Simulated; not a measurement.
# ZnSe: a changed input and its effect

System: ZnSe (F-43m, 2 atoms in the cell).
Method of run 1: DFT LDA, scalar-relativistic, plane waves, PAW, no spin polarisation.

The structure derives from an entry of the Crystallography Open Database. Text and figures count atoms from 1; the logs count them from 0 in places.

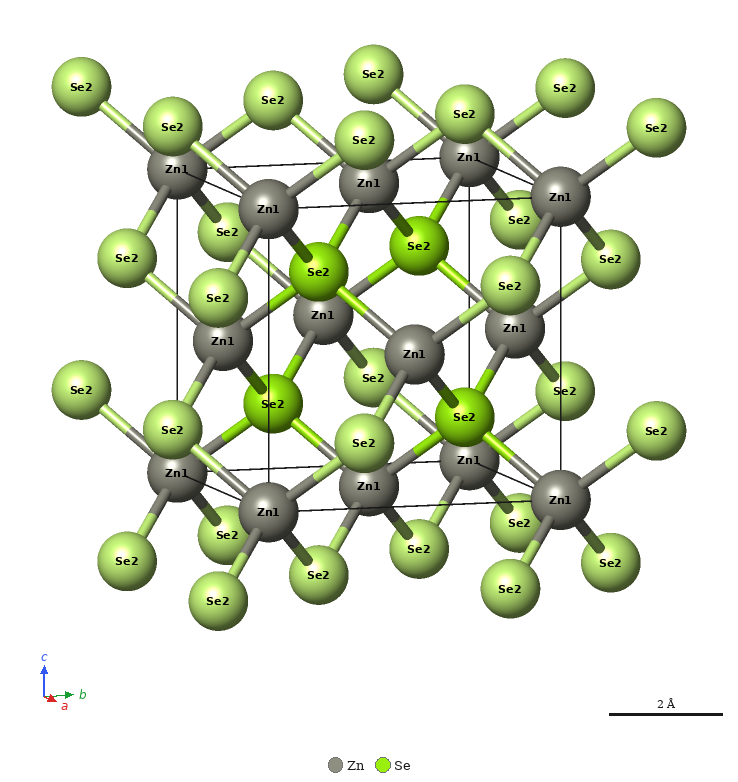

**Figure 1.** The structure as given in the input (ball-and-stick view of the cell 4 times as large as that of the calculation, set on its symmetry axes, seen slightly off an axis; neighbours outside the cell are drawn fainter; atoms are numbered from 1 in the order of the input).

### Input file, run 1
```yaml
crystal:
  lattice:
    - [0.0, 2.7279558776, 2.7279558776]
    - [2.7279558776, 0.0, 2.7279558776]
    - [2.7279558776, 2.7279558776, 0.0]
  atoms:
    - { symbol: Zn, position: [0.0, 0.0, 0.0] }
    - { symbol: Se, position: [0.75, 0.75, 0.75] }
basis:
  ecutwfc: 420
kpoints:
  mp_grid: { grid: [8, 8, 8] }
hamiltonian:
  xc: lda
scf:
  occupations: { method: fixed }
output:
  forces: true
  stress: true
  eigenvalues: true
relax:
  adjacent_minimum: "off"
  f_tol: 0.001
  max_steps: 60
  cell: { stress_tol: 0.02, p_target: 11.0 }
```

Command:
```bash
dft run input.yaml --threads 1 --pin off --max-ram 3072MiB --backend cpu --events-out ev --progress --plain --runs-dir out
```

Hardware: 1 thread of Intel Xeon (Granite Rapids), 32 GiB of memory available, shared host.

### Output, shortened to warnings, some set-up lines, iterations and results (run 1)
```
Basis set: ecut = 420 eV, 821 PW (Γ)
Symmetry: 24 space group operations
k-points: 29 of 512 (time reversal used)
Initial density: superposition of atomic densities (neutral atoms: chi_scale 0, normalization atom), corrected by the library's trained network
[...]
SCF iter   1: F=—  HF=-8630.814854 eV  |F-HF|=—  |Δ(HF+E_count)|=         —  Δρ=5.36e-3  dr2=5.86e-3  ethr=1.77e-3  ⟨swp⟩=4.8  Hψ=2401  notcnv=0  defer=50
SCF iter   2: F=—  HF=-8630.812998 eV  |F-HF|=—  |Δ(HF+E_count)|=   1.86e-3  Δρ=2.01e-3  dr2=8.44e-4  ethr=2.09e-5  ⟨swp⟩=2.1  Hψ=1052  notcnv=0  defer=53
SCF iter   3: F=—  HF=-8630.812863 eV  |F-HF|=—  |Δ(HF+E_count)|=   1.35e-4  Δρ=1.52e-3  dr2=3.98e-4  ethr=3.02e-6  ⟨swp⟩=2.0  Hψ=817  notcnv=0  defer=53
SCF iter   4: F=—  HF=-8630.812754 eV  |F-HF|=—  |Δ(HF+E_count)|=   1.09e-4  Δρ=2.31e-4  dr2=1.41e-5  ethr=1.42e-6  ⟨swp⟩=2.0  Hψ=813  notcnv=0  defer=51
SCF iter   5: F=—  HF=-8630.812750 eV  |F-HF|=—  |Δ(HF+E_count)|=   3.28e-6  Δρ=2.07e-5  dr2=1.81e-7  ethr=5.03e-8  ⟨swp⟩=2.0  Hψ=756  notcnv=0
[... 27 lines ...]
SCF iter   5: F=—  HF=-8630.702938 eV  |F-HF|=—  |Δ(HF+E_count)|=  3.64e-11  Δρ=1.38e-6  dr2=1.72e-10  ethr=1.85e-11  ⟨swp⟩=2.0  Hψ=751  notcnv=0  defer=37
SCF iter   6: F=—  HF=-8630.702938 eV  |F-HF|=—  |Δ(HF+E_count)|=  9.82e-11  Δρ=2.47e-7  dr2=3.90e-12  ethr=1.00e-12  ⟨swp⟩=2.1  Hψ=928  notcnv=0  defer=37
SCF iter   7: F=-8630.702938 eV  HF=-8630.702938 eV  |F-HF|=3.64e-12  |Δ(HF+E_count)|=  7.28e-12  Δρ=2.32e-8  dr2=5.90e-14  ethr=1.00e-12  ⟨swp⟩=6.7  Hψ=2481  notcnv=0
SCF 5 converged in 7 iterations: F = -8630.702938 eV  dr2 = 5.90e-14
relax step   5: F+E_penalty+E_count = -8630.70293819 eV  Δ(F+E_penalty+E_count) = +8.777e-4 eV  max|allowed force component| = 3.238e-17 eV/Å  Δτ_max = 0.0000 Å  P = +10.998 …
basis re-selected at this cell: Δ(F+E_penalty+E_count) = +8.777e-4 eV, ΔP = -0.003 GPa vs the last step (what re-selecting the basis moved, of the pressure what is left beyond the Pulay correction that the steps carried, after the strain that the cell walked since its last selection, with what the …
SCF converged after 7 iterations
Free energy (F): -8630.702938 eV
Harris-Foulkes:  -8630.702938 eV  (|F-HF|=3.64e-12)
Internal energy: -8630.702938 eV  (E = F + TS)
E sigma→0 (E₀):  -8630.702938 eV
Fermi energy:    9.033572 eV
--- Per-component energies (eV) ---
  E_band       = -338.133397
  E_kinetic    = 255.554354
  E_local      = -4141.738065  (includes V_loc(G=0)·N_el)
  E_nonlocal   = 26.269806
  E_hartree    = 1929.111142
  E_xc         = -241.915992
  E_vxc        = -155.566081  (∫ρ·V_xc dr)
  E_paw        = -3581.259862  (= ΣΔE_a)
  E_vpaw       = -180.874637  (= ΣTr[D̂ρ^β])
  E_aug_tail   = -0.001053  (compensation charges beyond the density's cutoff)
  E_ewald      = -2880.497770
  E_core_change = 3.774504  (= ΣΔE_core)
  E_smearing   = -0.000000  (= −TS)
  E_closure    = 0.000000  (closes the sum)
  Σ components = -8630.702938   (vs F -8630.702938, Δ=0.00e0)
--- Forces (eV/Å), atoms counted from 1 ---
  atom   1  Zn    -0.00000000     0.00000000     0.00000000
  atom   2  Se     0.00000000    -0.00000000    -0.00000000
  max |Σ_I F_I| component: 3.01e-17 eV/Å
--- Stress (GPa, compression-positive) ---
       10.997841       0.000000       0.000000
        0.000000      10.997841       0.000000
       -0.000000       0.000000      10.997841
  P = ⅓ Tr σ = 10.9978 GPa (109.978 kbar)
--- Relaxed structure (4 steps of the walk, 4 accepted, 1 SCFs on fresh bases) ---
  F+E_penalty+E_count = -8630.70293819 eV   max|allowed force component| = 3.238e-17 eV/Å   (the final SCF, on the basis selected at the relaxed cell)
  cell:  # Å, volume = 38.3613 Å³
    - [1.3358211420078785e-33, 2.676831732095462, 2.676831732095462]
    - [2.676831732095462, 6.472653929922918e-33, 2.676831732095462]
    - [2.676831732095462, 2.676831732095462, 6.27680056686269e-33]
  atoms:
    - { symbol: Zn, position: [8.806583008351718e-34, -9.28460212780296e-34, -9.071332059124714e-34] }
    - { symbol: Se, position: [0.75, 0.75, 0.75] }
```

The input of run 2 differs as follows (lines with − go, lines with + come):
```diff
+  pseudopotentials: { kind: paw_fr }
+  initial_density: { chi_scale: 0.3 }
+magnetization:
+  noncollinear: true
+  spin_orbit: true
```

Predict how the results change.

Spin–orbit coupling is switched on. The total energies belong to different models, so their difference says nothing on which is more stable or more accurate. The gap on the mesh goes from 1.76 to 1.63 eV. The SCF takes 31 iterations over all geometry steps against 27. On the same kind of shared host run 2 took about 4.3 times as long. The two runs start from different initial densities, which also moves the count.

### Output, shortened to warnings, some set-up lines, iterations and results (run 2)
```
Basis set: ecut = 420 eV, 821 PW (Γ)
Symmetry: 24 space group operations + 24 with time reversal
k-points: 29 of 512 (time reversal used)
Initial density: superposition of atomic densities (chi_scale 0.3, normalization cell, long waves kept (reshape's long-wave potential 0.00 eV rms))
[...]
SCF iter   1: F=—  HF=-8636.555258 eV  |F-HF|=—  |Δ(HF+E_count)|=         —  Δρ=1.70e-1  dr2=1.27e1  dr2_m=0.00e0 (ungated)  ethr=3.10e-3  |M|=0.00e0 ∫|m|=0.00e0 μB  …
SCF iter   2: F=—  HF=-8631.725541 eV  |F-HF|=—  |Δ(HF+E_count)|=    4.83e0  Δρ=5.46e-2  dr2=1.20e0  dr2_m=0.00e0 (ungated)  ethr=3.10e-3  |M|=0.00e0 ∫|m|=0.00e0 μB  …
SCF iter   3: F=—  HF=-8631.103217 eV  |F-HF|=—  |Δ(HF+E_count)|=   6.22e-1  Δρ=2.11e-2  dr2=1.03e-1  dr2_m=0.00e0 (ungated)  ethr=3.10e-3  |M|=0.00e0 ∫|m|=0.00e0 μB  …
SCF iter   4: F=—  HF=-8631.018279 eV  |F-HF|=—  |Δ(HF+E_count)|=   8.49e-2  Δρ=5.55e-3  dr2=4.91e-3  dr2_m=0.00e0 (ungated)  ethr=3.67e-4  |M|=0.00e0 ∫|m|=0.00e0 μB  …
SCF iter   5: F=—  HF=-8631.026772 eV  |F-HF|=—  |Δ(HF+E_count)|=   8.49e-3  Δρ=3.01e-3  dr2=2.05e-3  dr2_m=0.00e0 (ungated)  ethr=1.75e-5  |M|=0.00e0 ∫|m|=0.00e0 μB  …
[... 31 lines ...]
SCF iter   5: F=—  HF=-8630.916754 eV  |F-HF|=—  |Δ(HF+E_count)|=  8.73e-10  Δρ=1.59e-6  dr2=2.35e-10  dr2_m=0.00e0 (ungated)  ethr=1.38e-11  |M|=0.00e0 ∫|m|=0.00e0 μB  …
SCF iter   6: F=—  HF=-8630.916754 eV  |F-HF|=—  |Δ(HF+E_count)|=  1.36e-10  Δρ=2.55e-7  dr2=4.01e-12  dr2_m=0.00e0 (ungated)  ethr=1.00e-12  |M|=0.00e0 ∫|m|=0.00e0 μB  …
SCF iter   7: F=-8630.916754 eV  HF=-8630.916754 eV  |F-HF|=0.00e0  |Δ(HF+E_count)|=  7.28e-12  Δρ=2.27e-8  dr2=7.07e-14  dr2_m=0.00e0 (ungated)  ethr=1.00e-12  |M|=0.00e0 …
SCF 5 converged in 7 iterations: F = -8630.916754 eV  dr2 = 7.07e-14
relax step   5: F+E_penalty+E_count = -8630.91675386 eV  Δ(F+E_penalty+E_count) = +8.772e-4 eV  max|allowed force component| = 4.713e-17 eV/Å  Δτ_max = 0.0000 Å  P = +10.999 …
basis re-selected at this cell: Δ(F+E_penalty+E_count) = +8.772e-4 eV, ΔP = -0.003 GPa vs the last step (what re-selecting the basis moved, of the pressure what is left beyond the Pulay correction that the steps carried, after the strain that the cell walked since its last selection, with what the …
SCF converged after 7 iterations
Magnetization: |M| = 0.0000 μB,  M = (+0.0000, +0.0000, +0.0000) μB
Absolute magnetization: 0.0000 μB (∫|m|)
  site 0: m = (+0.0000, +0.0000, +0.0000) μB, |m| = 0.0000 μB  (R = 0.96 Å)
  site 1: m = (+0.0000, +0.0000, +0.0000) μB, |m| = 0.0000 μB  (R = 0.96 Å)
Free energy (F): -8630.916754 eV
Harris-Foulkes:  -8630.916754 eV  (|F-HF|=0.00e0)
Internal energy: -8630.916754 eV  (E = F + TS)
E sigma→0 (E₀):  -8630.916754 eV
Fermi energy:    9.168862 eV
--- Per-component energies (eV) ---
  E_band       = -338.029649
  E_kinetic    = 255.637913
  E_local      = -4141.665738  (includes V_loc(G=0)·N_el)
  E_nonlocal   = 26.570633
  E_hartree    = 1929.088827
  E_xc         = -241.937308
  E_vxc        = -155.592615  (∫ρ·V_xc dr)
  E_paw        = -3581.851731  (= ΣΔE_a)
  E_vpaw       = -181.156436  (= ΣTr[D̂ρ^β])
  E_aug_tail   = -0.001054  (compensation charges beyond the density's cutoff)
  E_ewald      = -2880.544351
  E_core_change = 3.786055  (= ΣΔE_core)
  E_smearing   = -0.000000  (= −TS)
  E_closure    = 0.000000  (closes the sum)
  Σ components = -8630.916754   (vs F -8630.916754, Δ=0.00e0)
--- Forces (eV/Å), atoms counted from 1 ---
  atom   1  Zn    -0.00000000     0.00000000     0.00000000
  atom   2  Se     0.00000000    -0.00000000    -0.00000000
  max |Σ_I F_I| component: 6.77e-17 eV/Å
--- Stress (GPa, compression-positive) ---
       10.998701       0.000000       0.000000
        0.000000      10.998701       0.000000
        0.000000       0.000000      10.998701
  P = ⅓ Tr σ = 10.9987 GPa (109.987 kbar)
--- Relaxed structure (4 steps of the walk, 4 accepted, 1 SCFs on fresh bases) ---
  F+E_penalty+E_count = -8630.91675386 eV   max|allowed force component| = 4.713e-17 eV/Å   (the final SCF, on the basis selected at the relaxed cell)
  cell:  # Å, volume = 38.3594 Å³
    - [1.5282654140251717e-34, 2.6767884455676754, 2.6767884455676754]
    - [2.6767884455676754, 4.942493568792394e-33, 2.6767884455676754]
[...]
```

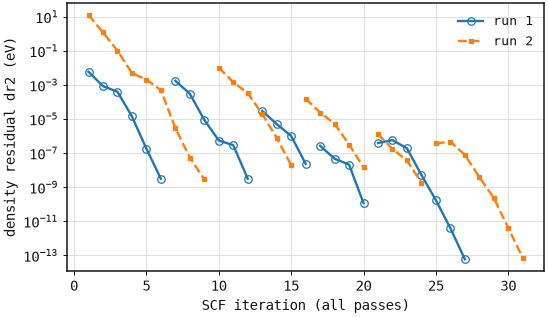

**Figure 2.** Convergence of the two runs: density residual dr2 against the SCF iteration. A break in a curve parts two SCF passes. Run 1 takes 27 iterations in all, and run 2 takes 31.

### The two runs side by side

| quantity | run 1 | run 2 |
| --- | --- | --- |
| outcome | converged | converged |
| free energy per atom (eV) | −4315.3515 | −4315.4584 |
| gap on the mesh (eV) | 1.76 | 1.63 |
| pressure (GPa) | 11.00 | 11.00 |
| largest force (eV/Å) | 0.000 | 0.000 |
| SCF iterations | 27 | 31 |
| irreducible k-points | 29 | 29 |
| net moment of the cell (μB) | – | 0.00 |
| absolute moment of the cell (μB) | – | 0.00 |
| wall time (shared host) | 11 s | 46 s |

For both runs: The cell was relaxed to the target pressure of the input; what is minimised is then the enthalpy E + pV.
